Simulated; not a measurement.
# The crystal structure of KI

KI (space group Pm3̄m, No. 221), with a = 4.121 Å. Cell and atoms were relaxed with LDA.

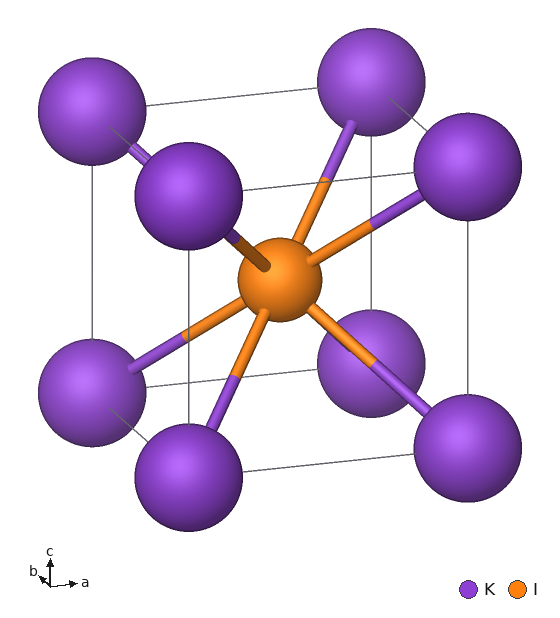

The picture shows more atoms than one cell owns: a corner is shared by eight cells, an edge by four and a face by two. That gives:

```
element        place  drawn  share of each  atoms
      K  at a corner      8            1/8      1
      I       inside      1              1      1
```

So the cell holds 1 K and 1 I, which is one formula unit of KI.

Its volume is 70.00 Å³ and the atoms in it weigh 166.00 u, so the density is 166.00 × 1.6605 / 70.00 = 3.94 g/cm³.

This is not the usual form of KI, which has the space group Fm3̄m.

Cost of the run (cell relaxation, LDA, KI, 2 atoms, k-mesh 6×6×6, cutoff 420 eV): 0.91 s of wall time on 4 threads of Intel Xeon Platinum 8488C (Sapphire Rapids), shared host.
